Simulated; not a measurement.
**Geometry relaxation of AlAs (part 1 of 3)**

AlAs (slab, 16 atoms in the cell), computed with DFT PBE, scalar-relativistic, plane waves, PAW, no spin polarisation.

The structure derives from a Materials Project entry. The input holds or restrains some coordinates. Forces given for the steps count only the free coordinates. It belongs to a series of runs on one base structure; here: clean surface, atoms relaxed. Figures and captions count atoms from 1; the log counts them from 0 in places.

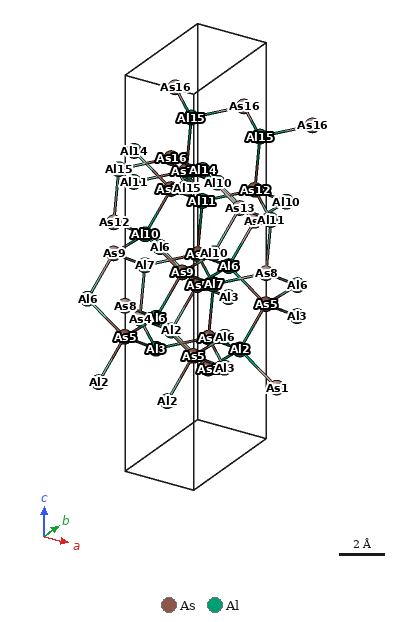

Fig. 1: The input geometry (ball-and-stick view of the cell of the calculation, with the vacuum cut short, seen slightly off an axis; neighbours outside the cell are drawn fainter; atoms are numbered from 1 in the order of the input). An atom can appear more than once, as a periodic image. Near neighbours in the periodic cell (some may lie outside the picture): As has 2 Al at 2.45 Å; Al has 4 As at 2.45 to 2.46 Å; Al has 3 As at 2.45 to 2.46 Å; As has 4 Al at 2.45 to 2.46 Å; As has 3 Al at 2.45 to 2.46 Å.

### Input file
```yaml
crystal:
  lattice:
    - [4.00239405, 0.0, 0.0]
    - [-2.00119703, 7.43517903, 0.0]
    - [0.0, 0.0, 31.7548371684]
  atoms:
    - { symbol: As, position: [0.3893467, 0.77869341, 0.3149126524] }
    - { symbol: Al, position: [0.87650809, 0.75301618, 0.3592080079] }
    - { symbol: Al, position: [0.14461885, 0.28923771, 0.3753025668] }
    - { symbol: As, position: [0.72990055, 0.45980109, 0.3953854094] }
    - { symbol: As, position: [0.9980113, 0.99602262, 0.4114799589] }
    - { symbol: Al, position: [0.4851727, 0.97034538, 0.4557753238] }
    - { symbol: Al, position: [0.75328345, 0.50656691, 0.4718698733] }
    - { symbol: As, position: [0.33856515, 0.67713029, 0.4919527252] }
    - { symbol: As, position: [0.60667591, 0.21335182, 0.5080472748] }
    - { symbol: Al, position: [0.0938373, 0.18767459, 0.5523426396] }
    - { symbol: Al, position: [0.36194805, 0.72389612, 0.5684371891] }
    - { symbol: As, position: [0.94722975, 0.8944595, 0.5885200411] }
    - { symbol: As, position: [0.21534051, 0.43068103, 0.6046145906] }
    - { symbol: Al, position: [0.7025019, 0.40500379, 0.6489099555] }
    - { symbol: Al, position: [0.97061266, 0.94122532, 0.665004505] }
    - { symbol: As, position: [0.55589436, 0.1117887, 0.6850873476] }
basis:
  ecutwfc: 420.0
  fft_grid_basis: typed
kpoints:
  mp_grid: { grid: [7, 4, 1] }
hamiltonian:
  xc: pbe
  pseudopotentials: { kind: paw }
scf:
  occupations: { method: gaussian, width: 0.05 }
output:
  forces: true
  eigenvalues: true
efield:
  axis: 3
  dipole_correction: true
  ramp_width: 0.04
relax:
  adjacent_minimum: "off"
  f_tol: 0.04
  max_steps: 40
  constraints: [{ sites: [0, 1, 2, 3, 4, 5, 6] }]
```

Run on 2 threads of Intel Xeon (Sapphire Rapids), 32 GiB of memory available, shared host.

Run as:
```bash
dft run input.yaml --threads 2 --pin off --max-ram 4423MiB --backend cpu --events-out ev --progress --plain --runs-dir out
```

### Log
```
Warning: crystal.symmetry: narrowed to the stabiliser of the k-point mesh — unitary ops 2 → 1; excluded 1 operation that carries a point of the 7×4×1 mesh (shift [0, 0, 0]) off the mesh (the run samples exactly the mesh kpoints.mp_grid names, as under crystal.symmetry.detect: false, and its converged state has the mesh's symmetry, not the crystal's; ε∞, the Born charges and the force constants of a linear response (`dielectric:` by the response, `phonons.method: dfpt`) are averaged over those of the crystal's operations that the state keeps within a tolerance, where `mesh_tensors`, `unaveraged_element` or `gamma_mean_max_change_ev_ang2` stands beside them; a row that `dielectric.field_direction` solves alone is averaged likewise, with nothing beside; a Γ-centred mesh of equal divisions is mapped onto itself by every operation and keeps the whole group, as does a half-shifted one under kpoints.further_shifts: images)
Engine: dft, x86_64-unknown-linux-gnu
Pseudopotentials: kind: paw
Pseudopotential: As, paw, valence charge 15, recommended cutoff 420 eV (normal), As.paw
Pseudopotential: Al, paw, valence charge 3, recommended cutoff 420 eV (normal), Al.paw
Functional definition: PBE
  parameter kappa = 0.804
  parameter beta = 0.06672455060314922
  exchange = pbe_x(kappa = kappa, mu = beta*pi^2/3)
  correlation = pbe_c(beta = beta)
Crystal: 16 atoms, lattice volume = 944.977 Å³
Basis set: ecut = 420 eV, 18429 PW (Γ), exchange–correlation on 54×108×432 points (8 copies of the dense FFT grid, shifted against one another)
Bands: 88, of which v1, the nominal top of the filled ones, is band 72 counted from 1 (71 counted from 0)
Symmetry: 1 space group operations
k-points: 15 of 28 (time reversal used)
Non-local potential: As, projectors of the file, l = 0: 2, l = 1: 2, l = 2: 3, l = 3: 1
Non-local potential: Al, projectors of the file, l = 0: 2, l = 1: 2, l = 2: 1
PAW form: soft (Blöchl's): semilocal exchange-correlation on the pseudo side does not see the compensation charge
PAW one-centre angular grid: As, 590 points (default); XC on 64 Gauss nodes
PAW one-centre angular grid: Al, 110 points (default); XC on 64 Gauss nodes
Initial density: superposition of atomic densities (neutral atoms: chi_scale 0, normalization atom), corrected by the library's trained network
Initial wavefunctions: pseudopotential atomic-orbital guess
Functional: x = pbe(κ = 0.804, μ = 0.2195149727645171), c = pbe(β = 0.06672455060314922)
SCF iter   1: F=—  HF=-43150.935710 eV  |F-HF|=—  |Δ(HF+E_count)|=         —  Δρ=2.60e-3  dr2=1.02e0  ethr=1.77e-3  p=0.089 e·Å  D=1.71e-2 V/Å  ΔV_dip=-0.54 eV  dr2_dipole=4.27e-1  V_vac-E_F(+/−)=4.98/5.52 eV  ⟨swp⟩=7.2  Hψ=5507  notcnv=0  defer=16
efield: sawtooth ramp at fractional position 0.9800 (placed from the atoms, in the widest stretch of the axis that holds none; the zero of the levels goes with the place), width 0.0400; the density the first Hamiltonian is built on has a dipole p = 0.089 e·Å; the dipole correction subtracts the counter field D = 1.71e-2 V/Å, which shifts the + side's vacuum level by -0.54 eV against the − side's; the planar-averaged density in the ramp window peaks in size at 7.7e-7 e/Å³
preconditioner: auto → LDOS  [metal: Δε(μ)=0.039 eV  Ē_g=7.706 eV  σ=0.050 eV  W_gap=0.42  n_scr=124 (ndim 8)  ℏωp=9.7 eV  f_vac=0.559  D(μ)=12.10/eV (n_scr^D=40)  β→1.0]
SCF iter   2: F=—  HF=-43150.912110 eV  |F-HF|=—  |Δ(HF+E_count)|=   2.36e-2  Δρ=1.17e-3  dr2=1.48e-1  ethr=7.06e-4  p=0.106 e·Å  D=2.04e-2 V/Å  ΔV_dip=-0.65 eV  dr2_dipole=6.73e-2  V_vac-E_F(+/−)=4.90/5.55 eV  ⟨swp⟩=2.3  Hψ=1640  notcnv=0  defer=134
SCF iter   3: F=—  HF=-43150.907150 eV  |F-HF|=—  |Δ(HF+E_count)|=   4.96e-3  Δρ=5.09e-4  dr2=2.47e-2  ethr=1.03e-4  p=0.101 e·Å  D=1.94e-2 V/Å  ΔV_dip=-0.61 eV  dr2_dipole=4.44e-3  V_vac-E_F(+/−)=4.95/5.56 eV  ⟨swp⟩=2.0  Hψ=1543  notcnv=0  defer=134
SCF iter   4: F=—  HF=-43150.906203 eV  |F-HF|=—  |Δ(HF+E_count)|=   9.47e-4  Δρ=2.95e-4  dr2=5.65e-3  ethr=1.71e-5  p=0.103 e·Å  D=1.97e-2 V/Å  ΔV_dip=-0.63 eV  dr2_dipole=1.66e-4  V_vac-E_F(+/−)=4.95/5.57 eV  ⟨swp⟩=2.0  Hψ=1560  notcnv=0  defer=134
SCF iter   5: F=—  HF=-43150.905437 eV  |F-HF|=—  |Δ(HF+E_count)|=   7.66e-4  Δρ=1.27e-4  dr2=8.32e-4  ethr=3.92e-6  p=0.104 e·Å  D=1.98e-2 V/Å  ΔV_dip=-0.63 eV  dr2_dipole=7.54e-6  V_vac-E_F(+/−)=4.95/5.58 eV  ⟨swp⟩=2.0  Hψ=1618  notcnv=0  defer=134
SCF iter   6: F=—  HF=-43150.905353 eV  |F-HF|=—  |Δ(HF+E_count)|=   8.37e-5  Δρ=6.15e-5  dr2=1.28e-4  ethr=5.78e-7  p=0.104 e·Å  D=1.99e-2 V/Å  ΔV_dip=-0.63 eV  dr2_dipole=5.84e-6  V_vac-E_F(+/−)=4.95/5.58 eV  ⟨swp⟩=2.0  Hψ=1609  notcnv=0  defer=134
SCF iter   7: F=-43150.905362 eV  HF=-43150.905361 eV  |F-HF|=1.22e-6  |Δ(HF+E_count)|=   8.16e-6  Δρ=2.48e-5  dr2=1.12e-5  ethr=2.78e-8  p=0.104 e·Å  D=1.99e-2 V/Å  ΔV_dip=-0.63 eV  dr2_dipole=5.74e-7  V_vac-E_F(+/−)=4.95/5.58 eV  ⟨swp⟩=14.8  Hψ=6879  notcnv=0
SCF 1 converged in 7 iterations: F = -43150.905362 eV  dr2 = 1.12e-5
  greatest PAW one-centre occupation: 0.999 electrons in one spin orbital (limit 2), on the As atom at site 0 (counted from 0), in its partial waves of l = 2
relax step   1: F+E_penalty+E_count = -43150.90536230 eV  Δ(F+E_penalty+E_count) = +0.000e0 eV  max|allowed force component| = 9.626e-1 eV/Å  Δτ_max = 0.0000 Å  (7 SCF iters, dr2 threshold 4.00e-5 eV, accepted)
Initial density: handed on by an earlier stage of this run
Initial wavefunctions: those handed on with the density
SCF iter   1: F=—  HF=-43151.417325 eV  |F-HF|=—  |Δ(HF+E_count)|=         —  Δρ=4.96e-3  dr2=5.99e0  ethr=3.10e-3  p=0.104 e·Å  D=1.99e-2 V/Å  ΔV_dip=-0.63 eV  dr2_dipole=3.26e0  V_vac-E_F(+/−)=4.87/5.50 eV  ⟨swp⟩=3.5  Hψ=2833  notcnv=0  defer=20
efield: sawtooth ramp at fractional position 0.9800 (handed on by an earlier solve), width 0.0400; the density the first Hamiltonian is built on has a dipole p = 0.104 e·Å; the dipole correction subtracts the counter field D = 1.99e-2 V/Å, which shifts the + side's vacuum level by -0.63 eV against the − side's; the planar-averaged density in the ramp window peaks in size at 7.4e-8 e/Å³
preconditioner: auto → LDOS  [insulator: Δε(μ)=0.212 eV  Ē_g=7.753 eV  σ=0.050 eV  W_gap=0.80  n_scr=124 (ndim 8)  ℏωp=9.7 eV  f_vac=0.559  D(μ)=3.44/eV (n_scr^D=8)  ε∞_Penn≈2.6  β→1.0]
SCF iter   2: F=—  HF=-43159.910941 eV  |F-HF|=—  |Δ(HF+E_count)|=    8.49e0  Δρ=2.58e-2  dr2=3.10e2  ethr=3.10e-3  p=0.764 e·Å  D=1.46e-1 V/Å  ΔV_dip=-4.65 eV  dr2_dipole=1.78e2  V_vac-E_F(+/−)=1.87/6.52 eV  ⟨swp⟩=3.9  Hψ=1982  notcnv=0  defer=139  recentre
SCF iter   3: F=—  HF=-43151.321027 eV  |F-HF|=—  |Δ(HF+E_count)|=    8.59e0  Δρ=3.62e-3  dr2=3.43e0  ethr=3.10e-3  p=0.129 e·Å  D=2.47e-2 V/Å  ΔV_dip=-0.78 eV  dr2_dipole=1.89e0  V_vac-E_F(+/−)=4.72/5.50 eV  ⟨swp⟩=3.2  Hψ=1848  notcnv=0  defer=104
SCF iter   4: F=—  HF=-43151.347222 eV  |F-HF|=—  |Δ(HF+E_count)|=   2.62e-2  Δρ=4.18e-3  dr2=4.46e0  ethr=2.38e-3  p=0.197 e·Å  D=3.77e-2 V/Å  ΔV_dip=-1.20 eV  dr2_dipole=2.52e0  V_vac-E_F(+/−)=4.43/5.62 eV  ⟨swp⟩=1.5  Hψ=1547  notcnv=0  defer=116
SCF iter   5: F=—  HF=-43151.295438 eV  |F-HF|=—  |Δ(HF+E_count)|=   5.18e-2  Δρ=2.24e-3  dr2=1.29e0  ethr=2.38e-3  p=0.168 e·Å  D=3.22e-2 V/Å  ΔV_dip=-1.02 eV  dr2_dipole=6.96e-1  V_vac-E_F(+/−)=4.58/5.60 eV  ⟨swp⟩=1.0  Hψ=1175  notcnv=0  defer=116
SCF iter   6: F=—  HF=-43151.283983 eV  |F-HF|=—  |Δ(HF+E_count)|=   1.15e-2  Δρ=1.36e-3  dr2=5.25e-1  ethr=8.96e-4  p=0.150 e·Å  D=2.87e-2 V/Å  ΔV_dip=-0.91 eV  dr2_dipole=2.94e-1  V_vac-E_F(+/−)=4.64/5.56 eV  ⟨swp⟩=1.0  Hψ=1175  notcnv=0  defer=141
SCF iter   7: F=—  HF=-43151.279782 eV  |F-HF|=—  |Δ(HF+E_count)|=   4.20e-3  Δρ=6.22e-4  dr2=1.14e-1  ethr=3.64e-4  p=0.156 e·Å  D=2.98e-2 V/Å  ΔV_dip=-0.95 eV  dr2_dipole=6.37e-2  V_vac-E_F(+/−)=4.62/5.57 eV  ⟨swp⟩=1.0  Hψ=1196  notcnv=0  defer=144
SCF iter   8: F=—  HF=-43151.278549 eV  |F-HF|=—  |Δ(HF+E_count)|=   1.23e-3  Δρ=1.29e-4  dr2=1.87e-3  ethr=7.91e-5  p=0.161 e·Å  D=3.09e-2 V/Å  ΔV_dip=-0.98 eV  dr2_dipole=8.74e-4  V_vac-E_F(+/−)=4.60/5.58 eV  ⟨swp⟩=1.0  Hψ=1175  notcnv=0  defer=145
SCF iter   9: F=—  HF=-43151.278564 eV  |F-HF|=—  |Δ(HF+E_count)|=   1.52e-5  Δρ=1.74e-4  dr2=5.97e-3  ethr=1.30e-6  p=0.162 e·Å  D=3.10e-2 V/Å  ΔV_dip=-0.99 eV  dr2_dipole=3.26e-3  V_vac-E_F(+/−)=4.60/5.59 eV  ⟨swp⟩=2.0  Hψ=1727  notcnv=0  defer=145
SCF iter  10: F=—  HF=-43151.278510 eV  |F-HF|=—  |Δ(HF+E_count)|=   5.44e-5  Δρ=5.19e-5  dr2=8.74e-4  ethr=1.30e-6  p=0.161 e·Å  D=3.08e-2 V/Å  ΔV_dip=-0.98 eV  dr2_dipole=5.02e-4  V_vac-E_F(+/−)=4.61/5.59 eV  ⟨swp⟩=1.0  Hψ=1175  notcnv=0  defer=145
SCF iter  11: F=—  HF=-43151.278502 eV  |F-HF|=—  |Δ(HF+E_count)|=   7.96e-6  Δρ=2.10e-5  dr2=9.94e-5  ethr=6.07e-7  p=0.161 e·Å  D=3.08e-2 V/Å  ΔV_dip=-0.98 eV  dr2_dipole=5.07e-5  V_vac-E_F(+/−)=4.61/5.59 eV  ⟨swp⟩=1.5  Hψ=1278  notcnv=0  defer=145
SCF iter  12: F=-43151.278491 eV  HF=-43151.278500 eV  |F-HF|=9.40e-6  |Δ(HF+E_count)|=   1.60e-6  Δρ=9.53e-6  dr2=8.34e-6  ethr=4.02e-8  p=0.161 e·Å  D=3.09e-2 V/Å  ΔV_dip=-0.98 eV  dr2_dipole=2.77e-6  V_vac-E_F(+/−)=4.61/5.59 eV  ⟨swp⟩=15.1  Hψ=5546  notcnv=0
SCF 2 converged in 12 iterations: F = -43151.278491 eV  dr2 = 8.34e-6
relax step   2: F+E_penalty+E_count = -43151.27849097 eV  Δ(F+E_penalty+E_count) = -3.731e-1 eV  max|allowed force component| = 5.982e-1 eV/Å  Δτ_max = 0.1949 Å  (12 SCF iters, dr2 threshold 5.79e-5 eV, accepted)
SCF iter   1: F=—  HF=-43151.659429 eV  |F-HF|=—  |Δ(HF+E_count)|=         —  Δρ=4.60e-3  dr2=4.96e0  ethr=3.10e-3  p=0.161 e·Å  D=3.09e-2 V/Å  ΔV_dip=-0.98 eV  dr2_dipole=2.78e0  V_vac-E_F(+/−)=4.52/5.51 eV  ⟨swp⟩=3.7  Hψ=2812  notcnv=0  defer=35
efield: sawtooth ramp at fractional position 0.9800 (handed on by an earlier solve), width 0.0400; the density the first Hamiltonian is built on has a dipole p = 0.161 e·Å; the dipole correction subtracts the counter field D = 3.09e-2 V/Å, which shifts the + side's vacuum level by -0.98 eV against the − side's; the planar-averaged density in the ramp window peaks in size at 5.6e-8 e/Å³
preconditioner: auto → LDOS  [insulator: Δε(μ)=0.249 eV  Ē_g=7.745 eV  σ=0.050 eV  W_gap=0.62  n_scr=124 (ndim 8)  ℏωp=9.7 eV  f_vac=0.560  D(μ)=3.07/eV (n_scr^D=6)  ε∞_Penn≈2.6  β→1.0]
SCF iter   2: F=—  HF=-43152.462203 eV  |F-HF|=—  |Δ(HF+E_count)|=   8.03e-1  Δρ=1.08e-2  dr2=4.95e1  ethr=3.10e-3  p=0.396 e·Å  D=7.59e-2 V/Å  ΔV_dip=-2.41 eV  dr2_dipole=2.78e1  V_vac-E_F(+/−)=3.45/5.86 eV  ⟨swp⟩=2.9  Hψ=1638  notcnv=0  defer=153  recentre
SCF iter   3: F=—  HF=-43151.575780 eV  |F-HF|=—  |Δ(HF+E_count)|=   8.86e-1  Δρ=3.58e-3  dr2=3.55e0  ethr=3.10e-3  p=0.191 e·Å  D=3.66e-2 V/Å  ΔV_dip=-1.16 eV  dr2_dipole=2.01e0  V_vac-E_F(+/−)=4.36/5.52 eV  ⟨swp⟩=2.5  Hψ=1868  notcnv=0  defer=40
SCF iter   4: F=—  HF=-43151.522673 eV  |F-HF|=—  |Δ(HF+E_count)|=   5.31e-2  Δρ=2.38e-3  dr2=1.36e0  ethr=2.47e-3  p=0.262 e·Å  D=5.01e-2 V/Å  ΔV_dip=-1.59 eV  dr2_dipole=7.53e-1  V_vac-E_F(+/−)=4.06/5.65 eV  ⟨swp⟩=1.1  Hψ=1393  notcnv=0  defer=78
SCF iter   5: F=—  HF=-43151.513318 eV  |F-HF|=—  |Δ(HF+E_count)|=   9.36e-3  Δρ=1.80e-3  dr2=7.96e-1  ethr=9.42e-4  p=0.255 e·Å  D=4.89e-2 V/Å  ΔV_dip=-1.55 eV  dr2_dipole=4.44e-1  V_vac-E_F(+/−)=4.08/5.63 eV  ⟨swp⟩=1.1  Hψ=1307  notcnv=0  defer=138
SCF iter   6: F=—  HF=-43151.503906 eV  |F-HF|=—  |Δ(HF+E_count)|=   9.41e-3  Δρ=2.10e-4  dr2=2.84e-3  ethr=5.53e-4  p=0.243 e·Å  D=4.66e-2 V/Å  ΔV_dip=-1.48 eV  dr2_dipole=1.04e-3  V_vac-E_F(+/−)=4.12/5.60 eV  ⟨swp⟩=1.0  Hψ=1168  notcnv=0  defer=145
SCF iter   7: F=—  HF=-43151.503719 eV  |F-HF|=—  |Δ(HF+E_count)|=   1.87e-4  Δρ=1.00e-4  dr2=4.81e-4  ethr=1.97e-6  p=0.243 e·Å  D=4.66e-2 V/Å  ΔV_dip=-1.48 eV  dr2_dipole=1.07e-4  V_vac-E_F(+/−)=4.12/5.60 eV  ⟨swp⟩=2.0  Hψ=1621  notcnv=0  defer=151
SCF iter   8: F=—  HF=-43151.503721 eV  |F-HF|=—  |Δ(HF+E_count)|=   2.84e-6  Δρ=3.68e-5  dr2=4.06e-5  ethr=3.34e-7  p=0.244 e·Å  D=4.67e-2 V/Å  ΔV_dip=-1.48 eV  dr2_dipole=1.76e-7  V_vac-E_F(+/−)=4.12/5.60 eV  ⟨swp⟩=2.0  Hψ=1639  notcnv=0  defer=151
SCF iter   9: F=-43151.503716 eV  HF=-43151.503724 eV  |F-HF|=7.52e-6  |Δ(HF+E_count)|=   2.44e-6  Δρ=1.97e-5  dr2=1.13e-5  ethr=1.55e-8  p=0.245 e·Å  D=4.68e-2 V/Å  ΔV_dip=-1.49 eV  dr2_dipole=2.44e-6  V_vac-E_F(+/−)=4.12/5.60 eV  ⟨swp⟩=16.9  Hψ=6609  notcnv=0
SCF 3 converged in 9 iterations: F = -43151.503716 eV  dr2 = 1.13e-5
```

The PBE relaxation behind this (16 atoms in its input) took 5 min of wall time on 2 threads of Intel Xeon Platinum 8488C (Sapphire Rapids). The machine was shared, and the program was a development build.
